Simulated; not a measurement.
# Charge state +1 of F_O (site 1) in VO2F (Cc), part 2 of 2

How does the lattice of VO2F (Cc) respond to F_O (site 1) at charge +1, and which states lie at the filling edge? The model is a cell of 64 host atoms with 1 O taken out and 1 F put in.

Plane-wave PAW DFT, PBEsol; relaxation and single points of a defect supercell at fixed charge in a uniform background.

So far: The structure; Geometry, PBEsol.

### 2. Geometry, PBEsol (continued)

Level of this step: plane-wave PAW DFT, PBEsol; relaxation of all atoms of a defect supercell at fixed charge in a uniform background.

Relaxation path:

```csv
step,energy less that of the first step (eV),largest force component (eV/Å)
1,0.0000,4.6254
2,-1.5398,2.2707
3,-1.1786,1.7665
4,-2.1406,0.3286
5,-2.1022,0.2362
6,-2.1830,0.1013
7,-2.1857,0.0936
8,-2.1879,0.0231
9,-2.1882,0.0178
```

Relaxation steps 3, 5 were tried and not accepted.

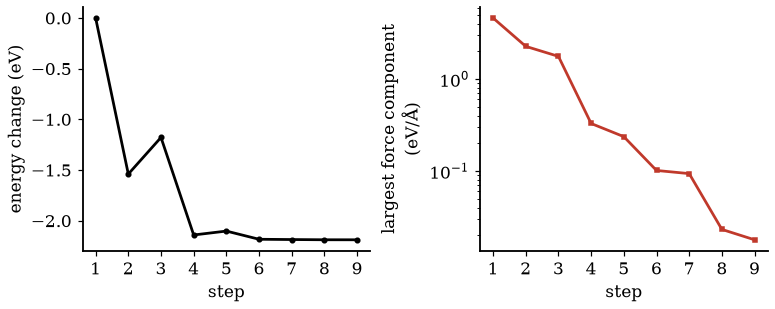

Energy and largest force along the relaxation.

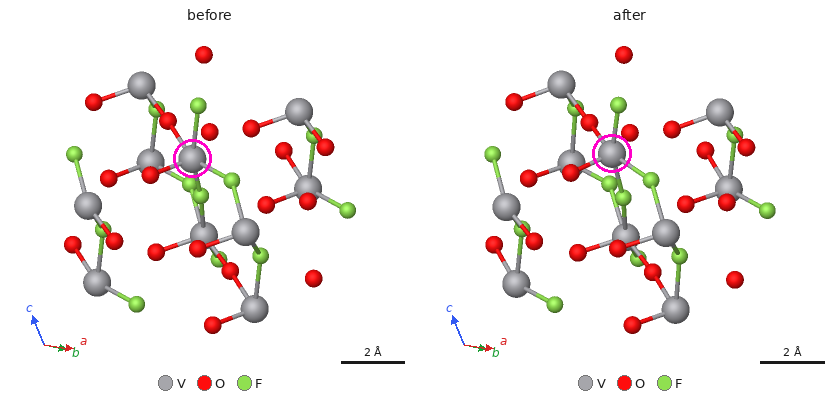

Before and after: the atoms that start within 5 Å of the centre. V42, which moves most, is ringed if it is among them. Bonds to atoms that aren't drawn are left out.

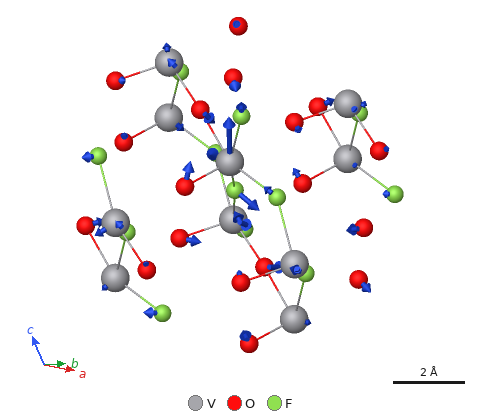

Displacements in the relaxation from the typed sites near the centre, exaggerated, the mean shift taken out; the longest in the cell stands for 0.18 Å. Bonds to atoms that aren't drawn are left out.

The atoms that moved most (Å, from the sites as typed, ahead of the random displacement, the mean shift of all atoms taken out):

```csv
atom,dx,dy,dz,length
V42,-0.062,-0.066,0.160,0.184
O36,0.094,0.058,-0.005,0.110
F30,0.066,-0.076,-0.041,0.109
O38,-0.022,-0.055,-0.073,0.094
V17,0.076,0.047,-0.023,0.092
O45,-0.001,-0.004,0.079,0.079
F32,-0.042,-0.063,0.006,0.076
F24,-0.053,-0.050,0.010,0.074
```

The largest force component ends at 0.0178 eV/Å, within the tolerance of 0.02 eV/Å. The energy fell by 2.19 eV, counted from the randomly displaced start.

Neighbours of F30 at the end:

```csv
atom,distance (Å)
V42,1.868
V17,1.934
F48,2.565
F32,2.589
O36,2.599
O44,2.613
O45,2.618
O19,2.625
O61,2.664
O59,2.684
```

### 3. Levels and charges at this geometry

Defect states can disperse in a cell of this size, so the energy is taken again at a 2×2×2 shifted mesh, on the relaxed structure. This run also reports how far each state near the gap is spread.

The sampling is now a 2×2×2 shifted mesh.

The input, qp1.point/input.yaml:

```yaml
crystal:
  checkpoint: "../qp1.relax.run"
  host: checkpoint
total_charge: 1
basis:
  ecutwfc: 420
  xc_grid: 2
hamiltonian:
  xc: pbesol
kpoints:
  mp_grid: { grid: [2, 2, 2], shift: [0.5, 0.5, 0.5] }
scf:
  occupations: { method: fermi_dirac, width: 0.01 }
  max_iter: 80
output:
  forces: true
  eigenvalues: true
  charged_corrections:
    epsilon: [[5.36, 0.0, -1.05], [0.0, 4.78, 0.0], [-1.05, 0.0, 5.39]]
    static_epsilon: [[25.77, 0.0, -18.98], [0.0, 17.42, 0.0], [-18.98, 0.0, 27.15]]
    defect_position: [0.515568, 0.495136, 0.529416]
  eigenstates: { localisation: true }
  populations: true
  band_densities: [{ bands: [v1, v1] }, { bands: [c1, c1] }]
  write_density: true
  write_potential: true
  volumetric_format: npy
checkpoint:
  read: "../qp1.relax.run"
  write: "../qp1.point.run"
  compress: false
  write_wavefunctions: false
  write_every: 100000
```

Started as:

```bash
dft run input.yaml --threads 4 --pin off --max-ram 7536MiB --backend cpu --events-out ev --progress --plain --runs-dir out
```

Numbers of over 12 decimals in the logs are rounded to 6 here.

What it wrote:

```text
[...]
crystal.checkpoint: the structure is that of <dir>, a `relax` run, at its step 9: its result, under pbesol at a charge of 1 e; 64 atoms read, 0 with a starting moment; crystal.structure_sha256 for this input is
[...]
Crystal: 64 atoms, lattice volume = 803.695 Å³
Basis set: ecut = 420 eV, 15709 PW (Γ), exchange–correlation on 144×144×144 points (8 copies of the dense FFT grid, shifted against one another)
Bands: 320, of which v1, the nominal top of the filled ones, is band 256 counted from 1 (255 counted from 0)
Symmetry: 1 space group operations
[...]
k-points: 4 of 8 (time reversal used)
[...]
Stability of the state it starts from, as read at its close in the unpolarized treatment: not read negative (Ritz values of 1 − χ₀K, real part plus size of imaginary part, from 1.0 to 1.1, by its mixing steps under no symmetry)
[...]
iter 1 solved again at ethr=5.34e-7 eV; its pass at ethr=3.10e-3 eV (dr2=2.74e-3 eV) is discarded
[...]
SCF iter   9: F=-77195.793538 eV  HF=-77195.793538 eV  |F-HF|=2.35e-8  |Δ(HF+E_count)|=   7.60e-8  Δρ=2.64e-6  dr2=6.11e-8  ethr=1.95e-11  ⟨swp⟩=8.0  Hψ=6790  notcnv=0
SCF 1 converged in 9 iterations: F = -77195.793538 eV  dr2 = 6.11e-8
[...]
SCF converged after 9 iterations
Free energy (F): -77195.793538 eV
[...]
Internal energy: -77195.793538 eV  (E = F + TS)
E sigma→0 (E₀):  -77195.793538 eV
Fermi energy:    4.336923 eV
[...]
--- Forces (eV/Å), atoms counted from 1 ---
  atom   1  V     -0.08708572     0.00171133     0.03305796
  atom   2  V     -0.10256321    -0.00643621     0.02834984
  [... 14 atoms left out ...]
  atom  17  V     -0.07967825    -0.00673611     0.02808232
  [... 1 atom left out ...]
  atom  19  O      0.02652311    -0.00058302     0.00558089
  [... 10 atoms left out ...]
  atom  30  F      0.01780804     0.00454578    -0.01109597
  [... 1 atom left out ...]
  atom  32  F      0.02077907    -0.00780872    -0.02800275
  [... 3 atoms left out ...]
  atom  36  O      0.03522455     0.01381902    -0.00169297
  [... 5 atoms left out ...]
  atom  42  V     -0.07053837     0.02839000     0.03818756
  [... 1 atom left out ...]
  atom  44  O      0.04825825    -0.00289439    -0.02784103
  atom  45  O      0.03021629    -0.00708314    -0.00558623
  [... 2 atoms left out ...]
  atom  48  F      0.01492419    -0.01372021    -0.01701515
  [... 12 atoms left out ...]
  atom  61  O      0.04070875    -0.00389709     0.00924084
  [... 3 atoms left out ...]
  max |Σ_I F_I| component: 3.02e-4 eV/Å
[...]
F Makov-Payne    = n/a  (the rows are of the electrons' constant alone; dft place-levels tells what screens the charge)
[...]
--- Band table (eV) ---
[...]
[... further k-points left out ...]
--- Löwdin populations: 64 sites ---
  site symbol       q [e]
     0      V     11.5782
     1      V     11.5767
  [... 14 atoms left out ...]
    16      V     11.5457
  [... 1 atom left out ...]
    18      O      6.3653
  [... 10 atoms left out ...]
    29      F      7.3977
  [... 1 atom left out ...]
    31      F      7.4540
  [... 3 atoms left out ...]
    35      O      6.4418
  [... 5 atoms left out ...]
    41      V     11.5116
  [... 1 atom left out ...]
    43      O      6.4542
    44      O      6.3188
  [... 2 atoms left out ...]
    47      F      7.4479
  [... 12 atoms left out ...]
    60      O      6.4090
  [... 3 atoms left out ...]
  spilling = 0.003015 (of n_electrons = 512.000000)
--- Band densities, each state counted as filled ---
  window                                       electrons  max residual (eV)  cut levels
  bands: [v1, v1]                               2.000000            8.0e-10           0
  bands: [c1, c1]                               2.000000             6.0e-5           0
```

Elapsed: 87 s, on 4 threads of Arm Neoverse V1, shared host; peak memory 4.6 GiB; 5.7 min of CPU time.

Under PBEsol at a 2×2×2 shifted mesh the largest force component on this structure is 0.12 eV/Å, so it isn't at rest in these settings.

From eigenstates.tsv, first k-point; energies on the run's zero. The participation number counts the atoms that a state is spread over, of 64; bands count from 0.

```csv
spin,band,energy (eV),occupation,participation,largest share on,share
both,250,3.309,2.00,22.7,O12,0.12
both,251,3.340,2.00,26.9,O53,0.06
both,252,3.369,2.00,28.3,O6,0.07
both,253,3.386,2.00,29.2,O4,0.06
both,254,3.454,2.00,27.0,O29,0.06
both,255,3.522,2.00,29.9,O60,0.06
both,256,4.995,0.00,5.9,V42,0.30
both,257,5.475,0.00,8.7,V18,0.20
both,258,5.584,0.00,14.6,V57,0.09
both,259,5.689,0.00,14.0,V58,0.10
both,260,5.796,0.00,6.9,V42,0.25
```

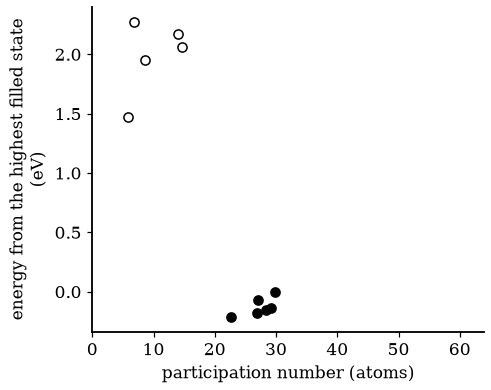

States next to the filling edge at the first k-point: energy against spread. Filled marks are occupied, open marks empty.

Under PBEsol at the first k-point of a 2×2×2 shifted mesh, the highest filled state is spread over 30 of 64 atoms, and the lowest empty one, 1.47 eV above it, is spread over 6 of 64 atoms.

Löwdin populations of the atoms near the centre, and their excess over far atoms of the same element, which can also hold differences between inequivalent host sites (the log counts sites from 0):

```csv
atom,distance from the centre (Å),electrons,excess
F30,0.11,7.398,-0.051
V42,1.85,11.512,-0.067
V17,1.93,11.546,-0.033
F32,2.52,7.454,0.006
O44,2.54,6.454,0.033
O19,2.59,6.365,-0.056
O45,2.60,6.319,-0.103
F48,2.63,7.448,-0.001
```

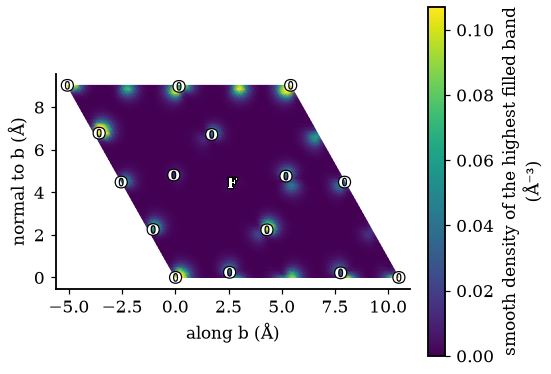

Smooth density of the highest filled band in the bc plane at fractional x = 0.516, through the centre, with atoms of O and F within 0.45 Å of it.

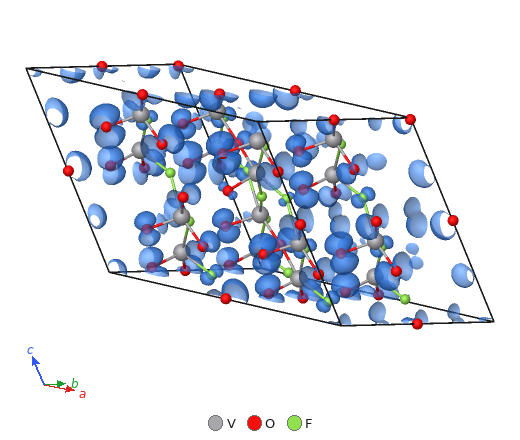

Surface of smooth density of the highest filled band = 0.0099 Å⁻³, which holds about 70 % of the integral of its size. Bonds to atoms that aren't drawn are left out.

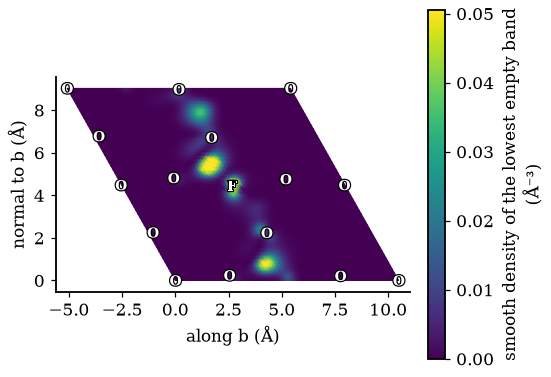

Smooth density of the lowest empty band in the bc plane at fractional x = 0.516, through the centre, with atoms of O and F within 0.45 Å of it.

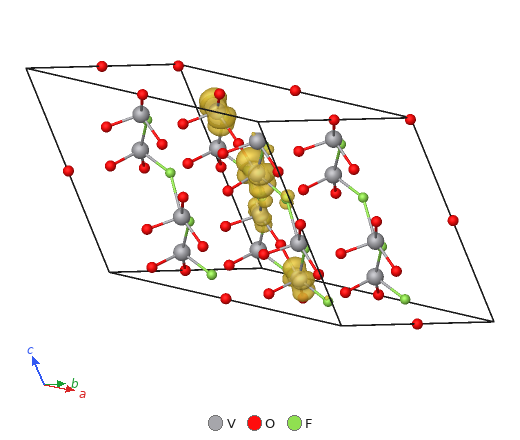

Surface of smooth density of the lowest empty band = 0.038 Å⁻³, which holds about 70 % of the integral of its size. Bonds to atoms that aren't drawn are left out.

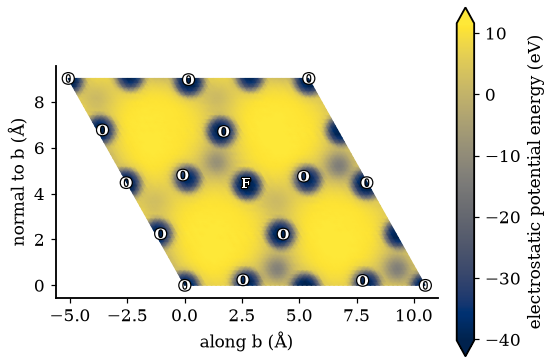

Electrostatic potential energy in the bc plane at fractional x = 0.516, through the centre, with atoms of O and F within 0.45 Å of it. With pseudopotentials it is smooth inside the atoms' cores, unlike the true potential.

From the caveats of place-levels on the PBEsol run of this state at a 2×2×2 shifted mesh, each cut to its opening words:

- charge +1: it parts from the run at its places by a charge that spreads by about 2.3 Å along one vector (1.5 Å or more is wide), by its potential at epsilon [[5.36, 0, [...]
- charge +1: the far atoms show a dipole or second moment of the defect's charge, for which the correction takes or leaves out 0.07 eV: further moments aren't read, and the [...]
- charge +1: its sublattices stand up to 0.0278 Å off the host's, which by the two runs' forces adds about -0.02 eV to its energy against the host's, and moves the band [...]
- charge +1: its displacements don't fall off away from the defect: farther atoms stand 0.051 Å off the host's places

### 4. Results

```
charge                                                                 : +1
total moment                                                           : none, the run has no spin polarisation
energy gained in the first finished relaxation of this state as set up : 2.19 eV, from the randomly displaced start
largest displacement from the ideal sites                              : 0.18 Å
neighbours of F30                                                      : V 1.87, V 1.93, F 2.56, F 2.59, O 2.60, O 2.61, O 2.62, O 2.63, O 2.66 Å
move of F30 off its site                                               : 0.11 Å
highest filled state at the first k-point                              : spread over 30 of 64 atoms
lowest empty state at the first k-point                                : 1.47 eV above it, spread over 6 of 64 atoms
```

At charge +1 the cell relaxes by 2.19 eV from its start (a figure that depends in part on that start) in its first finished relaxation; after the last one (PBEsol) atoms stand up to 0.18 Å from the ideal sites; at the first k-point the highest filled state is spread over 30 of 64 atoms and the lowest empty one lies 1.47 eV above it. place-levels (PBEsol) holds charge +1 at 0 μB, and puts (+1/0) at 1.23 eV above the valence top, with a gap of 1.58 eV. The energy fell by 2.188 eV from the randomly displaced start; against the sites as typed, V42 ends farthest off, by 0.18 Å, once the mean shift is taken out. Against a neutral run at the same places, place-levels reads the difference in charge as wide (2.34 Å where it is widest against the cell, wide from 1.48 Å); the carrier so read can be that of either run. Keep in mind: PBEsol makes the gap too small and tends to spread out bound carriers; force components of up to 0.12 eV/Å remain in a run at the final settings.

[Logs are printed without paths, hosts, clocks, repeated set-up lines and the standing remarks that a program may print on its own settings, such as how far it seeks lower states.]

[Hosts, paths, dates, database ids (printed as entryN), source tags and the programs' standing remarks are cut or masked in the printed files.]

[A defect's name tells the site on which it was built; relaxed atoms can leave that site.]

[For some hosts the program warned that the k-mesh of the response run may be too coarse for force constants and the static dielectric constant; such warnings are not shown here.]
